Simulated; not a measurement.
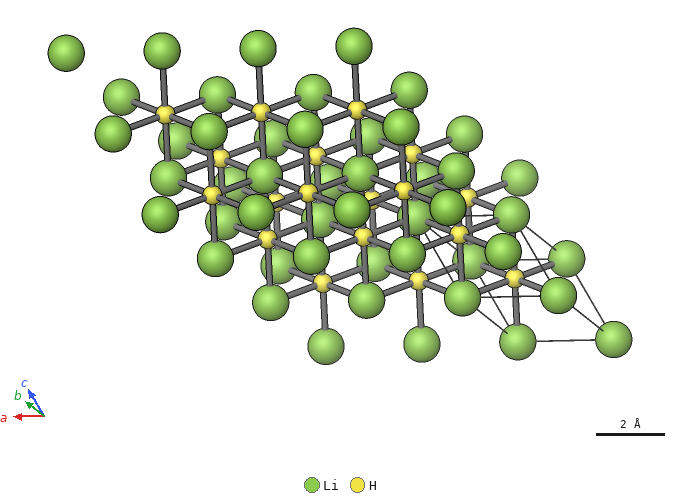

The structure as given in the input (ball-and-stick view of the cell of the calculation, repeated 3 × 3 × 2, seen at an oblique angle). Near neighbours in the crystal (not all of them lie inside the picture): Li has 6 H at 2.03 Å; H has 6 Li at 2.03 Å.

Field-gradient calculation, with input and output: LiH

The run: field-gradient calculation of LiH (R-3m, 2 atoms in the cell). Method and program: DFT, LDA, PAW with the program's default frozen-core files, scalar-relativistic, no spin polarisation.

The structure derives from an entry of the Crystallography Open Database. It belongs to a series of runs on one base structure; here: equal xy, yz and zx shear strains of -1 %, PAW files.

## The input
```yaml
crystal:
  lattice:
    - [-0.020325, 2.0223375, 2.0223375]
    - [2.0223375, -0.020325, 2.0223375]
    - [2.0223375, 2.0223375, -0.020325]
  atoms:
    - { symbol: Li, position: [0.0, 0.0, 0.0] }
    - { symbol: H, position: [0.5, 0.5, 0.5] }
kpoints:
  mp_grid: { grid: [11, 11, 11] }
scf:
  occupations: { method: fermi_dirac, width: 0.03 }
hamiltonian:
  xc: lda
  pseudopotentials: { kind: paw }
output:
  forces: true
  stress: true
  eigenvalues: true
  efg: { contact_densities: true }
  write_density: true
  write_potential: true
  elf: true
  volumetric_format: npy
```

Machine: 1 thread of Intel Xeon (Granite Rapids), 64 GiB of memory available, shared host.

Run as:
```bash
dft run input.yaml --threads 1 --pin off --max-ram 3072MiB --backend cpu --events-out ev --progress --plain --runs-dir out
```

## Output
```
Engine: dft, x86_64-unknown-linux-gnu
Pseudopotentials: kind: paw
Pseudopotential: Li, paw, valence charge 3, recommended cutoff 420 eV (normal), Li.paw
Pseudopotential: H, paw, valence charge 1, recommended cutoff 420 eV (normal), H.paw
Functional definition: SPW92
  exchange = slater_x
  correlation = pw_c
Crystal: 2 atoms, lattice volume = 16.791 Å³
Basis set: ecut = 420 eV, 331 PW (Γ)
Bands: 6, of which v1, the nominal top of the filled ones, is band 2 counted from 1 (1 counted from 0)
Symmetry: 12 space group operations
Space group: R-3m (ITA 166), of the structure as read, at distance tolerance 2.6e-5 Å
k-points: 146 of 1331
Non-local potential: Li, projectors of the file, l = 0: 3, l = 1: 2, l = 2: 1
Non-local potential: H, projectors of the file, l = 0: 2, l = 1: 1
PAW form: soft (Blöchl's): semilocal exchange-correlation on the pseudo side does not see the compensation charge
PAW one-centre angular grid: Li, 110 points (default); XC on 64 Gauss nodes
PAW one-centre angular grid: H, 110 points (default); XC on 64 Gauss nodes
Initial density: superposition of atomic densities (neutral atoms: chi_scale 0, normalization atom), corrected by the library's trained network
Initial wavefunctions: pseudopotential atomic-orbital guess
Functional: x = slater, c = lda
SCF iter   1: F=—  HF=-218.199423 eV  |F-HF|=—  |Δ(HF+E_count)|=         —  Δρ=1.22e-2  dr2=1.63e-2  ethr=1.77e-3  ⟨swp⟩=4.0  Hψ=6984  notcnv=0
preconditioner: auto → none  [insulator: Δε(μ)=2.701 eV  Ē_g=13.475 eV  σ=0.030 eV  W_gap=1.00  n_scr=0 (ndim 8)  ℏωp=12.8 eV  f_vac=0.000  D(μ)=0.00/eV (n_scr^D=0)  ε∞_Penn≈1.9]
SCF iter   2: F=—  HF=-218.190366 eV  |F-HF|=—  |Δ(HF+E_count)|=   9.06e-3  Δρ=4.12e-3  dr2=1.70e-3  ethr=4.07e-4  ⟨swp⟩=1.9  Hψ=2272  notcnv=0
SCF iter   3: F=—  HF=-218.189042 eV  |F-HF|=—  |Δ(HF+E_count)|=   1.32e-3  Δρ=1.61e-4  dr2=2.08e-6  ethr=4.26e-5  ⟨swp⟩=2.3  Hψ=1645  notcnv=0
SCF iter   4: F=—  HF=-218.189041 eV  |F-HF|=—  |Δ(HF+E_count)|=   8.49e-7  Δρ=1.84e-5  dr2=4.16e-8  ethr=5.21e-8  ⟨swp⟩=2.9  Hψ=1153  notcnv=0
iter 5 did not close the SCF: its close was put off for the readings that it lacked (scf_convergence_deferred on its scf_iter line)
SCF iter   5: F=-218.189041 eV  HF=-218.189041 eV  |F-HF|=5.56e-11  |Δ(HF+E_count)|=   2.80e-8  Δρ=2.84e-6  dr2=1.04e-9  ethr=1.04e-9  ⟨swp⟩=1.1  Hψ=891  notcnv=0
SCF iter   6: F=-218.189041 eV  HF=-218.189041 eV  |F-HF|=2.56e-13  |Δ(HF+E_count)|=  7.89e-11  Δρ=8.84e-8  dr2=5.14e-13  ethr=2.59e-11  ⟨swp⟩=3.0  Hψ=2913  notcnv=0
SCF 1 converged in 6 iterations: F = -218.189041 eV  dr2 = 5.14e-13
  greatest PAW one-centre occupation: 1.000 electrons in one spin orbital (limit 2), on the Li atom at site 0 (counted from 0), in its partial waves of l = 0
```

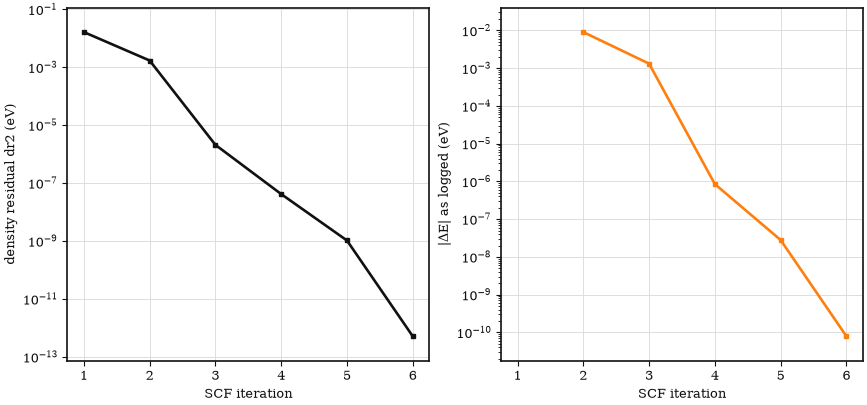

Convergence of the self-consistent field: density residual dr2 and size of the energy change against the SCF iteration. The residual falls at every step.

```
SCF converged after 6 iterations
Free energy (F): -218.189041 eV
Harris-Foulkes:  -218.189041 eV  (|F-HF|=2.56e-13)
Internal energy: -218.189041 eV  (E = F + TS)
E sigma→0 (E₀):  -218.189041 eV
Fermi energy:    1.879096 eV
--- Per-component energies (eV) ---
  E_band       = -89.541570
  E_kinetic    = 35.074987
  E_local      = -125.175307  (includes V_loc(G=0)·N_el)
  E_nonlocal   = -31.694992
  E_hartree    = 34.905172
  E_xc         = -19.563424
  E_vxc        = -25.518706  (∫ρ·V_xc dr)
  E_paw        = -18.945552  (= ΣΔE_a)
  E_vpaw       = -12.036894  (= ΣTr[D̂ρ^β])
  E_aug_tail   = -0.001005  (compensation charges beyond the density's cutoff)
  E_ewald      = -92.788920
  E_smearing   = -0.000000  (= −TS)
  E_closure    = 0.000000  (closes the sum)
  Σ components = -218.189041   (vs F -218.189041, Δ=0.00e0)
--- Forces (eV/Å), atoms counted from 1 ---
  atom   1  Li     0.00000000     0.00000000    -0.00000000
  atom   2  H     -0.00000000    -0.00000000    -0.00000000
  max |Σ_I F_I| component: 4.68e-31 eV/Å
--- Stress (GPa, compression-positive) ---
       -3.916935       0.446510       0.446510
        0.446510      -3.916935       0.446510
        0.446510       0.446510      -3.916935
  P = ⅓ Tr σ = -3.9169 GPa (-39.169 kbar)
--- PAW observables at the nuclei: V_zz in 10²¹ V/m², potentials from the cell's mean, atoms counted from 1 ---
  atom   1  Li V_zz =    +0.005716   η = 0.0000   by run symmetry: allowed
            electrostatic potential = -161.649564 V   contact ρ = 91.329435 e/Å³
  atom   2  H  V_zz =    -0.008107   η = 0.0000   by run symmetry: allowed
            electrostatic potential = -36.214667 V   contact ρ = 2.625290 e/Å³
--- Band table (eV; the first three rows and the last of 146) ---
  k-point 0: bands = ["-42.9651", "-4.9000", "16.0903", "17.3513", "17.3513", "17.7521"]
  k-point 1: bands = ["-42.9616", "-4.7586", "14.7241", "16.7740", "17.0568", "17.3950"]
  k-point 2: bands = ["-42.9522", "-4.3420", "11.8455", "15.7706", "16.5322", "16.8491"]
  k-point 145: bands = ["-42.9169", "-1.8831", "5.2004", "12.1644", "15.0727", "15.3526"]
```

## File rho_z.tsv
```
# z_ang	rho[e/angstrom^3]
# format = dft-planar-average/11
# lattice	-0.020325000	2.022337500	2.022337500
# lattice	2.022337500	-0.020325000	2.022337500
# lattice	2.022337500	2.022337500	-0.020325000
# sites	2
# site	3	0.000000000	0.000000000	0.000000000
# site	1	2.012175000	2.012175000	2.012175000
0.000000	5.345276e-1
0.143004	4.822078e-1
0.286009	3.568354e-1
0.429013	2.272623e-1
0.572018	1.470644e-1
0.715022	1.239699e-1
0.858027	1.339527e-1
1.001031	1.550656e-1
1.144036	1.798355e-1
1.287040	2.025746e-1
1.430045	2.122567e-1
1.573049	2.025746e-1
1.716054	1.798355e-1
1.859058	1.550656e-1
2.002063	1.339527e-1
2.145067	1.239699e-1
2.288071	1.470644e-1
2.431076	2.272623e-1
2.574080	3.568354e-1
2.717085	4.822078e-1
```

## File v_z.tsv
```
# z_ang	v_es[eV]	v_tot[eV]
# format = dft-planar-average/11
# xc	lda
# density_cutoff_ev	1680
# datasets	Li=:simpson_from_first_knot:soft	H=:simpson_from_first_knot:soft
# lattice	-0.020325000	2.022337500	2.022337500
# lattice	2.022337500	-0.020325000	2.022337500
# lattice	2.022337500	2.022337500	-0.020325000
# sites	2
# site	3	0.000000000	0.000000000	0.000000000
# site	1	2.012175000	2.012175000	2.012175000
0.000000	-2.792088e0	-1.094495e1
0.143004	-2.524892e0	-1.065474e1
0.286009	-1.780880e0	-9.853925e0
0.429013	-7.493491e-1	-8.765433e0
0.572018	3.970565e-1	-7.606111e0
0.715022	1.449859e0	-6.622032e0
0.858027	2.203564e0	-6.029812e0
1.001031	2.225554e0	-6.232993e0
1.144036	1.629512e0	-7.057214e0
1.287040	1.009788e0	-7.843793e0
1.430045	6.988479e-1	-8.215556e0
1.573049	1.009788e0	-7.843793e0
1.716054	1.629512e0	-7.057214e0
1.859058	2.225554e0	-6.232993e0
2.002063	2.203564e0	-6.029812e0
2.145067	1.449859e0	-6.622032e0
2.288071	3.970565e-1	-7.606111e0
2.431076	-7.493491e-1	-8.765433e0
2.574080	-1.780880e0	-9.853925e0
2.717085	-2.524892e0	-1.065474e1
```

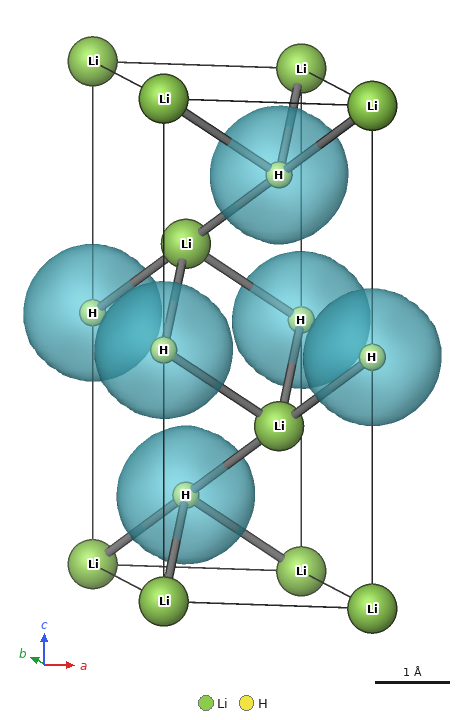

Isosurface of the ELF at 0.8 (cyan), seen slightly off an axis. Core shells and regions of very low density are left out. Sticks mark near contacts. The outline is the cell set on symmetry axes. Along the contacts the grid gives the following. Core electrons are frozen (PAW), so the fields are smoothed inside the atomic spheres.

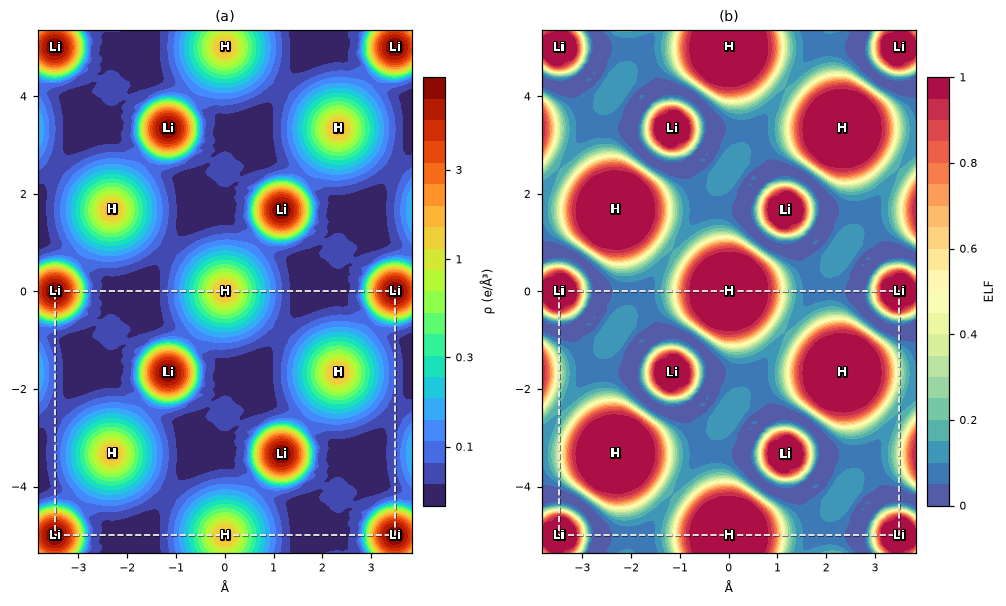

(a) valence electron density; (b) electron localisation function on the (110) plane of the conventional cell. The section cuts through Li and H sites. Away from the nuclei the density in this plane falls to 0.05 e/Å³ at its lowest. The strong features right at Li lie inside the PAW spheres (semicore, d or f shells) and say nothing about bonding.

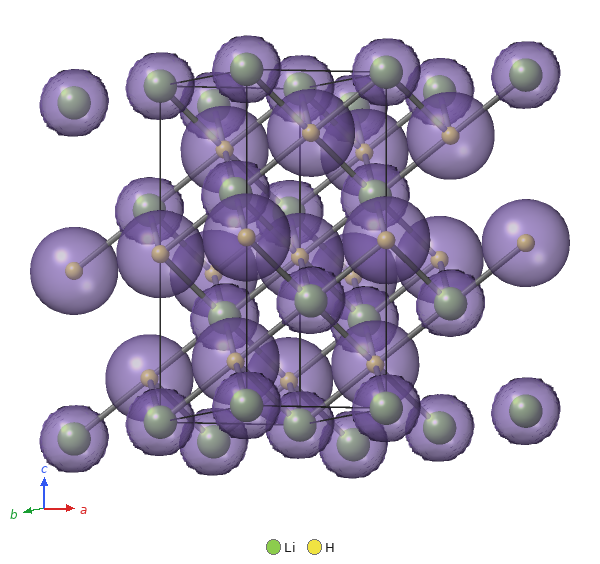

Isosurface of the valence charge density (pseudo) at 0.15 e/Å³ (purple), seen at an oblique angle. Sticks mark near contacts. The outline is the cell set on symmetry axes. At this value the density breaks into separate islands; it holds about 75 % of the electrons treated as valence (semicore included). It is pinched off along the Li–H (2.03 Å) contacts. On the grid the lowest density along these lines, outside the cores, is 0.11 e/Å³ (Li–H, 2.03 Å).

## Results in brief

- outcome: converged
- space group (tolerance 0.01 Å): R-3m (166)
- electrons treated: 4
- free energy: −218.1890 eV
- Fermi energy: 1.879 eV
- gap on the k-point mesh: 2.84 eV
- pressure: −3.92 GPa
- field gradient V_zz (10²¹ V/m²): Li 0.0057, H −0.0081
- largest force (length of the vector): under 0.001 eV/Å
- wall time: 1.2 s
- peak memory: 0.34 GiB
